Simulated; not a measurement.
# LuVO4 (I4_1/amd): the host for defect calculations, part 3 of 3

Before any defect goes in: LuVO4 (I4_1/amd) at rest, and how it screens a charge.

Plane-wave PAW DFT, r2SCAN; relaxation of the host's cell and atoms; PAW set soft_1 (the session's first sound run).

So far. Step 3 (Dielectric tensors of the host): The principal values of the electronic dielectric tensor are 4.18, 4.18 and 5.02. The principal values of the static dielectric tensor are 10.08, 10.08 and 17.57.

### 6. Defect free supercell relaxed from its symmetric sites

This cell, the one that will hold the defects, is built from the relaxed host. Its coarser k-points can move the atoms a little, so it is relaxed from the symmetric sites, as the reference for the test of stability.

This step: plane-wave PAW DFT, r2SCAN; relaxation of the defect-free supercell from its symmetric sites; PAW set soft_1.

File pristine.symmetric/input.yaml:

```yaml
crystal:
  lattice:
    - [7.0151457672, 0.0, 0.0]
    - [0.0, 7.0151457672, 0.0]
    - [0.0, 0.0, 6.2147613731]
  atoms:
    - { symbol: Lu, position: [0.0, 0.5, 0.25] }
    - { symbol: Lu, position: [0.5, 0.0, 0.75] }
    - { symbol: Lu, position: [0.0, 0.0, 0.0] }
    - { symbol: Lu, position: [0.5, 0.5, 0.5] }
    - { symbol: V, position: [0.0, 0.0, 0.5] }
    - { symbol: V, position: [0.5, 0.5, 0.0] }
    - { symbol: V, position: [0.0, 0.5, 0.75] }
    - { symbol: V, position: [0.5, 0.0, 0.25] }
    - { symbol: O, position: [0.1868775, 0.5, 0.5746672597] }
    - { symbol: O, position: [0.6868775, 0.0, 0.0746672597] }
    - { symbol: O, position: [0.0, 0.8131225, 0.3246672597] }
    - { symbol: O, position: [0.5, 0.3131225, 0.8246672597] }
    - { symbol: O, position: [0.0, 0.1868775, 0.3246672597] }
    - { symbol: O, position: [0.5, 0.6868775, 0.8246672597] }
    - { symbol: O, position: [0.3131225, 0.0, 0.0746672597] }
    - { symbol: O, position: [0.8131225, 0.5, 0.5746672597] }
    - { symbol: O, position: [0.0, 0.6868775, 0.9253327403] }
    - { symbol: O, position: [0.5, 0.1868775, 0.4253327403] }
    - { symbol: O, position: [0.3131225, 0.5, 0.1753327403] }
    - { symbol: O, position: [0.8131225, 0.0, 0.6753327403] }
    - { symbol: O, position: [0.1868775, 0.0, 0.6753327403] }
    - { symbol: O, position: [0.6868775, 0.5, 0.1753327403] }
    - { symbol: O, position: [0.0, 0.3131225, 0.9253327403] }
    - { symbol: O, position: [0.5, 0.8131225, 0.4253327403] }
basis:
  ecutwfc: 500
  xc_grid: 2
hamiltonian:
  xc: r2scan
  pseudopotentials: { kind: paw, paw: { folder: soft_1 } }
kpoints:
  mp_grid: { grid: [1, 1, 1], shift: [0.25, 0.25, 0.25] }
scf:
  occupations: { method: fermi_dirac, width: 0.01 }
  max_iter: 80
output:
  forces: true
relax:
  f_tol: 0.01
  max_steps: 60
  escape_saddle: false
checkpoint:
  write: "../pristine.symmetric.run"
  compress: false
  write_wavefunctions: false
  write_every: 100000
```

Command:

```console
dft run input.yaml --threads 8 --pin off --max-ram 15073MiB --backend cpu --events-out ev --progress --plain --runs-dir out
```

Numbers of over 12 decimals in the logs are rounded to 6 here.

Output:

```text
[...]
Crystal: 24 atoms, lattice volume = 305.843 Å³
Basis set: ecut = 500 eV, 7771 PW (Γ), exchange–correlation on 108×108×96 points (8 copies of the dense FFT grid, shifted against one another)
Bands: 149, of which v1, the nominal top of the filled ones, is band 124 counted from 1 (123 counted from 0)
Symmetry: 8 space group operations
k-points: 1
[...]
SCF iter   1: F=—  HF=-79789.420311 eV  |F-HF|=—  |Δ(HF+E_count)|=         —  Δρ=1.01e-1  dr2=3.85e1  dr2_τ=2.62e0  ethr=3.10e-3  ⟨swp⟩=5.0  Hψ=562  notcnv=0
[...]
SCF iter  11: F=-79779.111561 eV  HF=-79779.111563 eV  |F-HF|=2.22e-6  |Δ(HF+E_count)|=   8.48e-7  Δρ=2.01e-5  dr2=1.35e-6  dr2_τ=6.85e-8  ethr=1.01e-9  ⟨swp⟩=4.0  Hψ=758  notcnv=0
SCF 1 converged in 11 iterations: F = -79779.111561 eV  dr2 = 1.35e-6
[...]
relax step   1: F+E_penalty+E_count = -79779.11156122 eV  Δ(F+E_penalty+E_count) = +0.000e0 eV  max|allowed force component| = 4.621e-2 eV/Å  Δτ_max = 0.0000 Å  (11 SCF iters, dr2 threshold 2.50e-6 eV, accepted)
[...]
relax step   2: F+E_penalty+E_count = -79779.11307216 eV  Δ(F+E_penalty+E_count) = -1.511e-3 eV  max|allowed force component| = 1.441e-2 eV/Å  Δτ_max = 0.0077 Å  (9 SCF iters, dr2 threshold 1.33e-7 eV, accepted)
relax step   3: F+E_penalty+E_count = -79779.11362074 eV  Δ(F+E_penalty+E_count) = -5.486e-4 eV  max|allowed force component| = 2.317e-2 eV/Å  Δτ_max = 0.0052 Å  (8 SCF iters, accepted)
relax step   4: F+E_penalty+E_count = -79779.11379558 eV  Δ(F+E_penalty+E_count) = -1.748e-4 eV  max|allowed force component| = 1.834e-2 eV/Å  Δτ_max = 0.0013 Å  (6 SCF iters, accepted)
relax step   5: F+E_penalty+E_count = -79779.11384990 eV  Δ(F+E_penalty+E_count) = -5.433e-5 eV  max|allowed force component| = 2.780e-3 eV/Å  Δτ_max = 0.0009 Å  (6 SCF iters, dr2 threshold 2.11e-7 eV, accepted)
[...]
SCF iter   2: F=-79779.113850 eV  HF=-79779.113850 eV  |F-HF|=2.83e-8  |Δ(HF+E_count)|=   8.09e-9  Δρ=4.00e-6  dr2=4.62e-8  dr2_τ=3.47e-9  ethr=3.15e-11  ⟨swp⟩=4.0  Hψ=520  notcnv=0
SCF 6 converged in 2 iterations: F = -79779.113850 eV  dr2 = 4.62e-8
relax step   6: F+E_penalty+E_count = -79779.11384992 eV  Δ(F+E_penalty+E_count) = -1.890e-8 eV  max|allowed force component| = 2.782e-3 eV/Å  Δτ_max = 0.0000 Å  (2 SCF iters, accepted)
[...]
SCF iter   2: F=-79779.113850 eV  HF=-79779.113850 eV  |F-HF|=1.98e-8  |Δ(HF+E_count)|=   1.14e-9  Δρ=2.95e-6  dr2=2.79e-8  dr2_τ=2.11e-9  ethr=1.85e-11  ⟨swp⟩=5.0  Hψ=531  notcnv=0
SCF 7 converged in 2 iterations: F = -79779.113850 eV  dr2 = 2.79e-8
SCF converged after 2 iterations
Free energy (F): -79779.113850 eV
[...]
Internal energy: -79779.113850 eV  (E = F + TS)
E sigma→0 (E₀):  -79779.113850 eV
Fermi energy:    9.326093 eV
[...]
--- Forces (eV/Å), atoms counted from 1 ---
  atom   1  Lu     0.00028080    -0.00028080     0.00000000
  atom   2  Lu     0.00028080    -0.00028080     0.00000000
  atom   3  Lu    -0.00028080     0.00028080     0.00000000
  atom   4  Lu    -0.00028080     0.00028080     0.00000000
  atom   5  V     -0.00278081     0.00278081     0.00000000
  atom   6  V     -0.00278081     0.00278081     0.00000000
  atom   7  V      0.00278081    -0.00278081     0.00000000
  atom   8  V      0.00278081    -0.00278081     0.00000000
  atom   9  O     -0.00005447     0.00072916     0.00048761
  atom  10  O     -0.00005447     0.00072916     0.00048761
  atom  11  O      0.00018000    -0.00022817    -0.00043066
  atom  12  O      0.00018000    -0.00022817    -0.00043066
  atom  13  O      0.00072916    -0.00005447     0.00048761
  atom  14  O      0.00072916    -0.00005447     0.00048761
  atom  15  O     -0.00022817     0.00018000    -0.00043066
  atom  16  O     -0.00022817     0.00018000    -0.00043066
  atom  17  O     -0.00018000     0.00022817     0.00043066
  atom  18  O     -0.00018000     0.00022817     0.00043066
  atom  19  O      0.00005447    -0.00072916    -0.00048761
  atom  20  O      0.00005447    -0.00072916    -0.00048761
  atom  21  O      0.00022817    -0.00018000     0.00043066
  atom  22  O      0.00022817    -0.00018000     0.00043066
  atom  23  O     -0.00072916     0.00005447    -0.00048761
  atom  24  O     -0.00072916     0.00005447    -0.00048761
  max |Σ_I F_I| component: 6.23e-19 eV/Å
--- Relaxed structure (6 steps of the walk, 6 accepted, 0 SCFs on fresh bases) ---
  F+E_penalty+E_count = -79779.11384992 eV   max|allowed force component| = 2.782e-3 eV/Å
  atoms:
    - { symbol: Lu, position: [-6.545161012320109e-5, 0.500065, 0.250000] }
    - { symbol: Lu, position: [0.499935, 6.54516101232011e-5, 0.750000] }
    - { symbol: Lu, position: [6.545161012320115e-5, -6.545161012320109e-5, 0] }
    - { symbol: Lu, position: [0.500065, 0.499935, 0.500000] }
    - { symbol: V, position: [0.000211, -0.000211, 0.500000] }
    - { symbol: V, position: [0.500211, 0.499789, 0] }
    - { symbol: V, position: [-0.000211, 0.500211, 0.750000] }
    - { symbol: V, position: [0.499789, 0.000211, 0.250000] }
    - { symbol: O, position: [0.187276, 0.501070, 0.575864] }
    - { symbol: O, position: [0.687276, 0.001070, 0.075864] }
    - { symbol: O, position: [0.000770, 0.813559, 0.323443] }
    - { symbol: O, position: [0.500770, 0.313559, 0.823443] }
    - { symbol: O, position: [0.001070, 0.187276, 0.325864] }
    - { symbol: O, position: [0.501070, 0.687276, 0.825864] }
    - { symbol: O, position: [0.313559, 0.000770, 0.073443] }
    - { symbol: O, position: [0.813559, 0.500770, 0.573443] }
    - { symbol: O, position: [-0.000770, 0.686441, 0.926557] }
    - { symbol: O, position: [0.499230, 0.186441, 0.426557] }
    - { symbol: O, position: [0.312724, 0.498930, 0.174136] }
    - { symbol: O, position: [0.812724, -0.001070, 0.674136] }
    - { symbol: O, position: [0.186441, -0.000770, 0.676557] }
    - { symbol: O, position: [0.686441, 0.499230, 0.176557] }
    - { symbol: O, position: [-0.001070, 0.312724, 0.924136] }
    - { symbol: O, position: [0.498930, 0.812724, 0.424136] }
```

It took 9.1 s on 8 threads of Arm Neoverse V1, shared host; peak memory 0.76 GiB; 60 s of CPU time.

Relaxation path:

| step | energy less that of the first step (eV) | largest force component (eV/Å) |
| --- | --- | --- |
| 1 | 0.0000 | 0.0462 |
| 2 | -0.0015 | 0.0144 |
| 3 | -0.0021 | 0.0232 |
| 4 | -0.0022 | 0.0183 |
| 5 | -0.0023 | 0.0028 |
| 6 | -0.0023 | 0.0028 |

Forces are held to the 8 operations that the run works with; a distortion that breaks them can't arise in this run.

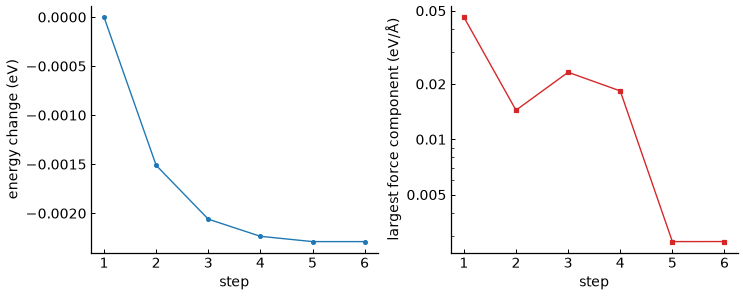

Energy and largest force along the relaxation.

The atoms that moved most (Å):

| atom | dx | dy | dz | length |
| --- | --- | --- | --- | --- |
| O24 | -0.008 | -0.003 | -0.007 | 0.011 |
| O9 | 0.003 | 0.008 | 0.007 | 0.011 |
| O13 | 0.008 | 0.003 | 0.007 | 0.011 |
| O10 | 0.003 | 0.008 | 0.007 | 0.011 |
| O19 | -0.003 | -0.008 | -0.007 | 0.011 |
| O14 | 0.008 | 0.003 | 0.007 | 0.011 |
| O20 | -0.003 | -0.008 | -0.007 | 0.011 |
| O23 | -0.008 | -0.003 | -0.007 | 0.011 |

Final coordinates:

```xyz
24
Lattice="7.0151 0.0000 0.0000 0.0000 7.0151 0.0000 0.0000 0.0000 6.2148" Properties=species:S:1:pos:R:3 pbc="T T T"
Lu   -0.0005    3.5080    1.5537
Lu    3.5071    0.0005    4.6611
Lu    0.0005   -0.0005    0.0000
Lu    3.5080    3.5071    3.1074
V     0.0015   -0.0015    3.1074
V     3.5091    3.5061    0.0000
V    -0.0015    3.5091    4.6611
V     3.5061    0.0015    1.5537
O     1.3138    3.5151    3.5789
O     4.8213    0.0075    0.4715
O     0.0054    5.7072    2.0101
O     3.5130    2.1997    5.1175
O     0.0075    1.3138    2.0252
O     3.5151    4.8213    5.1326
O     2.1997    0.0054    0.4564
O     5.7072    3.5130    3.5638
O    -0.0054    4.8155    5.7583
O     3.5022    1.3079    2.6509
O     2.1938    3.5001    1.0822
O     5.7014   -0.0075    4.1896
O     1.3079   -0.0054    4.2046
O     4.8155    3.5022    1.0973
O    -0.0075    2.1938    5.7433
O     3.5001    5.7014    2.6359
```

### 7. Defect free supercell relaxed from displaced atoms

This step: plane-wave PAW DFT, r2SCAN; relaxation of the defect-free supercell from random displacements, a test of the host's stability; PAW set soft_1.

pristine.rattled/input.yaml, as its differences from pristine.symmetric/input.yaml of step 6:

```diff
@@ -45,6 +45,6 @@
   f_tol: 0.01
-  max_steps: 60
-  escape_saddle: false
+  max_steps: 120
+  random_displacement: { amplitude: 0.08, seed: 457 }
 checkpoint:
-  write: "../pristine.symmetric.run"
+  write: "../pristine.rattled.run"
   compress: false
```

Output:

```text
[...]
Crystal: 24 atoms, lattice volume = 305.843 Å³
Basis set: ecut = 500 eV, 7771 PW (Γ), exchange–correlation on 108×108×96 points (8 copies of the dense FFT grid, shifted against one another)
Bands: 149, of which v1, the nominal top of the filled ones, is band 124 counted from 1 (123 counted from 0)
Symmetry: 1 space group operations
k-points: 1
[...]
SCF iter   1: F=—  HF=-79788.564882 eV  |F-HF|=—  |Δ(HF+E_count)|=         —  Δρ=1.01e-1  dr2=3.84e1  dr2_τ=2.66e0  ethr=3.10e-3  ⟨swp⟩=5.0  Hψ=562  notcnv=0
[...]
SCF iter  14: F=-79778.201406 eV  HF=-79778.201406 eV  |F-HF|=1.26e-7  |Δ(HF+E_count)|=   7.86e-7  Δρ=2.09e-5  dr2=1.32e-6  dr2_τ=9.36e-8  ethr=1.01e-9  ⟨swp⟩=5.0  Hψ=766  notcnv=0
SCF 1 converged in 14 iterations: F = -79778.201406 eV  dr2 = 1.32e-6
[...]
relax step   1: F+E_penalty+E_count = -79778.20140573 eV  Δ(F+E_penalty+E_count) = +0.000e0 eV  max|allowed force component| = 3.957e0 eV/Å  Δτ_max = 0.0000 Å  (14 SCF iters, dr2 threshold 2.50e-6 eV, accepted)
[...]
relax step   2: F+E_penalty+E_count = -79778.87612376 eV  Δ(F+E_penalty+E_count) = -6.747e-1 eV  max|allowed force component| = 1.474e0 eV/Å  Δτ_max = 0.1341 Å  (9 SCF iters, dr2 threshold 1.00e-4 eV, accepted)
relax step   3: F+E_penalty+E_count = -79779.11248420 eV  Δ(F+E_penalty+E_count) = -2.364e-1 eV  max|allowed force component| = 6.514e-2 eV/Å  Δτ_max = 0.1129 Å  (9 SCF iters, dr2 threshold 1.00e-4 eV, accepted)
relax step   4: F+E_penalty+E_count = -79779.11148019 eV  Δ(F+E_penalty+E_count) = +1.004e-3 eV  max|allowed force component| = 7.957e-2 eV/Å  Δτ_max = 0.0199 Å  (8 SCF iters, dr2 threshold 2.65e-7 eV, rejected (line search))
relax step   5: F+E_penalty+E_count = -79779.11360536 eV  Δ(F+E_penalty+E_count) = -1.121e-3 eV  max|allowed force component| = 2.382e-2 eV/Å  Δτ_max = 0.0087 Å  (9 SCF iters, accepted)
relax step   6: F+E_penalty+E_count = -79779.11376294 eV  Δ(F+E_penalty+E_count) = -1.576e-4 eV  max|allowed force component| = 1.734e-2 eV/Å  Δτ_max = 0.0036 Å  (7 SCF iters, accepted)
SCF iter   1: F=—  HF=-79779.113317 eV  |F-HF|=—  |Δ(HF+E_count)|=         —  Δρ=2.09e-4  dr2=9.11e-5  dr2_τ=1.17e-3  ethr=4.61e-7  ⟨swp⟩=5.0  Hψ=279  notcnv=0  defer=12
[...]
SCF iter   6: F=-79779.113831 eV  HF=-79779.113831 eV  |F-HF|=4.09e-9  |Δ(HF+E_count)|=   2.66e-7  Δρ=3.36e-6  dr2=3.28e-8  dr2_τ=3.98e-9  ethr=4.03e-11  ⟨swp⟩=4.0  Hψ=719  notcnv=0
SCF 7 converged in 6 iterations: F = -79779.113831 eV  dr2 = 3.28e-8
relax step   7: F+E_penalty+E_count = -79779.11383113 eV  Δ(F+E_penalty+E_count) = -6.819e-5 eV  max|allowed force component| = 6.183e-3 eV/Å  Δτ_max = 0.0017 Å  (6 SCF iters, accepted)
[...]
SCF iter   2: F=-79779.113831 eV  HF=-79779.113831 eV  |F-HF|=3.67e-9  |Δ(HF+E_count)|=   8.76e-9  Δρ=2.45e-6  dr2=1.52e-8  dr2_τ=8.56e-10  ethr=1.32e-11  ⟨swp⟩=5.0  Hψ=526  notcnv=0
SCF 8 converged in 2 iterations: F = -79779.113831 eV  dr2 = 1.52e-8
SCF converged after 2 iterations
Free energy (F): -79779.113831 eV
[...]
Internal energy: -79779.113831 eV  (E = F + TS)
E sigma→0 (E₀):  -79779.113831 eV
Fermi energy:    9.326146 eV
[...]
--- Forces (eV/Å), atoms counted from 1 ---
  atom   1  Lu    -0.00294782     0.00021153     0.00019928
  atom   2  Lu     0.00109485    -0.00210685     0.00037306
  atom   3  Lu     0.00007785     0.00072644     0.00156567
  atom   4  Lu    -0.00069766    -0.00172174     0.00110636
  atom   5  V     -0.00130159    -0.00237681    -0.00524374
  atom   6  V     -0.00384918    -0.00517306    -0.00040251
  atom   7  V      0.00138675    -0.00267600     0.00078132
  atom   8  V      0.00204106     0.00232361    -0.00030889
  atom   9  O     -0.00309490    -0.00060172     0.00154154
  atom  10  O     -0.00202665     0.00122084    -0.00013369
  atom  11  O      0.00054651     0.00280857     0.00354950
  atom  12  O     -0.00025326    -0.00002154     0.00091993
  atom  13  O      0.00103409     0.00327185    -0.00262165
  atom  14  O     -0.00028833     0.00372697    -0.00193972
  atom  15  O     -0.00202112     0.00117930    -0.00043885
  atom  16  O     -0.00016072     0.00049962    -0.00108064
  atom  17  O     -0.00094408     0.00033929    -0.00079151
  atom  18  O      0.00104776    -0.00136842    -0.00610884
  atom  19  O      0.00305072     0.00055115    -0.00064058
  atom  20  O      0.00064757    -0.00011316    -0.00053435
  atom  21  O      0.00098735    -0.00056743     0.00249568
  atom  22  O      0.00301946     0.00159869     0.00168247
  atom  23  O      0.00032640     0.00141489     0.00079960
  atom  24  O      0.00003349    -0.00303821     0.00587166
  max |Σ_I F_I| component: 2.29e-3 eV/Å
--- Relaxed structure (7 steps of the walk, 6 accepted, 0 SCFs on fresh bases) ---
  F+E_penalty+E_count = -79779.11383113 eV   max|allowed force component| = 6.183e-3 eV/Å
  atoms:
    - { symbol: Lu, position: [0.000690, 0.499969, 0.249708] }
    - { symbol: Lu, position: [0.500525, 0.000165, 0.749723] }
    - { symbol: Lu, position: [0.000706, -0.000194, -0.000284] }
    - { symbol: Lu, position: [0.500829, 0.499957, 0.499691] }
    - { symbol: V, position: [0.000778, -0.000332, 0.499742] }
    - { symbol: V, position: [0.500937, 0.499891, -0.000290] }
    - { symbol: V, position: [0.000577, 0.500106, 0.749699] }
    - { symbol: V, position: [0.500430, 0.000273, 0.249724] }
    - { symbol: O, position: [0.188067, 0.501075, 0.575546] }
    - { symbol: O, position: [0.687959, 0.001182, 0.075664] }
    - { symbol: O, position: [0.001362, 0.813475, 0.323074] }
    - { symbol: O, position: [0.501507, 0.313651, 0.823177] }
    - { symbol: O, position: [0.001687, 0.187185, 0.325688] }
    - { symbol: O, position: [0.501875, 0.687352, 0.825560] }
    - { symbol: O, position: [0.314241, 0.000819, 0.073094] }
    - { symbol: O, position: [0.814328, 0.500697, 0.573179] }
    - { symbol: O, position: [-1.8004438122717602e-5, 0.686308, 0.926294] }
    - { symbol: O, position: [0.499782, 0.186407, 0.426497] }
    - { symbol: O, position: [0.313402, 0.498911, 0.173787] }
    - { symbol: O, position: [0.813307, -0.001237, 0.673902] }
    - { symbol: O, position: [0.187037, -0.000918, 0.676236] }
    - { symbol: O, position: [0.687129, 0.499160, 0.176317] }
    - { symbol: O, position: [-0.000338, 0.312581, 0.923791] }
    - { symbol: O, position: [0.499542, 0.812704, 0.423654] }
```

Run time: 21 s. Hardware: 8 threads; peak memory 0.76 GiB.

Step by step:

| step | energy less that of the first step (eV) | largest force component (eV/Å) |
| --- | --- | --- |
| 1 | 0.0000 | 3.9567 |
| 2 | -0.6747 | 1.4741 |
| 3 | -0.9111 | 0.0651 |
| 4 | -0.9101 | 0.0796 |
| 5 | -0.9122 | 0.0238 |
| 6 | -0.9124 | 0.0173 |
| 7 | -0.9124 | 0.0062 |

Relaxation step 4 was tried and not accepted.

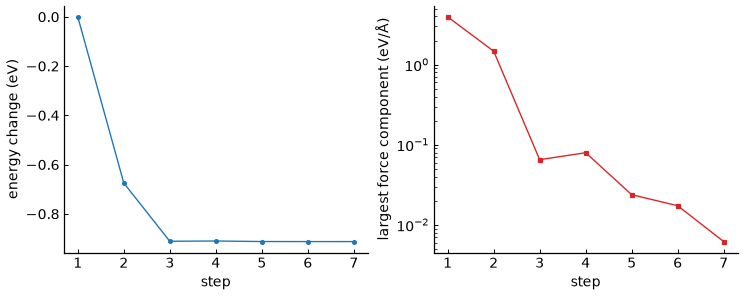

Energy and largest force along the relaxation.

The atoms that moved most (Å, from the sites as typed, ahead of the random displacement, the mean shift of all atoms taken out):

| atom | dx | dy | dz | length |
| --- | --- | --- | --- | --- |
| O24 | -0.008 | -0.003 | -0.009 | 0.012 |
| O10 | 0.003 | 0.009 | 0.008 | 0.012 |
| O14 | 0.008 | 0.004 | 0.007 | 0.012 |
| O20 | -0.003 | -0.008 | -0.007 | 0.012 |
| O18 | -0.006 | -0.003 | 0.009 | 0.011 |
| O9 | 0.004 | 0.008 | 0.007 | 0.011 |
| O23 | -0.007 | -0.004 | -0.008 | 0.011 |
| O19 | -0.003 | -0.007 | -0.008 | 0.011 |

The relaxed structure:

```xyz
24
Lattice="7.0151 0.0000 0.0000 0.0000 7.0151 0.0000 0.0000 0.0000 6.2148" Properties=species:S:1:pos:R:3 pbc="T T T"
Lu    0.0048    3.5074    1.5519
Lu    3.5113    0.0012    4.6594
Lu    0.0050   -0.0014   -0.0018
Lu    3.5134    3.5073    3.1055
V     0.0055   -0.0023    3.1058
V     3.5141    3.5068   -0.0018
V     0.0040    3.5083    4.6592
V     3.5106    0.0019    1.5520
O     1.3193    3.5151    3.5769
O     4.8261    0.0083    0.4702
O     0.0096    5.7066    2.0078
O     3.5181    2.2003    5.1158
O     0.0118    1.3131    2.0241
O     3.5207    4.8219    5.1307
O     2.2044    0.0057    0.4543
O     5.7126    3.5125    3.5622
O    -0.0001    4.8145    5.7567
O     3.5060    1.3077    2.6506
O     2.1986    3.4999    1.0800
O     5.7055   -0.0087    4.1881
O     1.3121   -0.0064    4.2026
O     4.8203    3.5017    1.0958
O    -0.0024    2.1928    5.7411
O     3.5044    5.7012    2.6329
```

The relaxation ends 38 meV an atom lower than the displaced start, with a largest force component of 0.0062 eV/Å.

### 8. Results

```json
{"primitive cell vectors, lengths": "5.853, 5.853, 5.853 Å", "electronic dielectric constant": "principal values (4.18, 4.18, 5.02)", "static dielectric constant": "principal values (10.08, 10.08, 17.57)", "gap on the k-mesh of the response run (PBEsol)": "2.93 eV", "supercell relaxed in its symmetry less the displaced and relaxed one": "0.000 eV", "energy an atom at one point at (¼, ¼, ¼) less that on the dense mesh": "0.000 eV"}
```

What this shows: Step 6: From the first step to the last the energy fell by 0.002 eV, and the largest move was 0.011 Å (O24 and 7 other atoms alike). Step 7: The energy fell by 0.912 eV from the randomly displaced start; against the sites as typed, O24 ends farthest off, by 0.01 Å, once the mean shift is taken out. The displaced cell ends within 0.01 eV of the symmetric one relaxed in its symmetry, so no lower structure shows in this supercell. The k-mesh can miss the band edges, so this gap is an upper bound at this level. All at zero temperature.

[Logs are printed without paths, hosts, clocks, repeated set-up lines and the standing remarks that a program may print on its own settings, such as how far it seeks lower states.]

[Hosts, paths, dates, database ids (printed as entryN), source tags and the programs' standing remarks are cut or masked in the printed files.]

[Runs of the host that timed out are not shown.]

[For some hosts the program warned that the k-mesh of the response run may be too coarse for force constants and the static dielectric constant; such warnings are not always shown.]
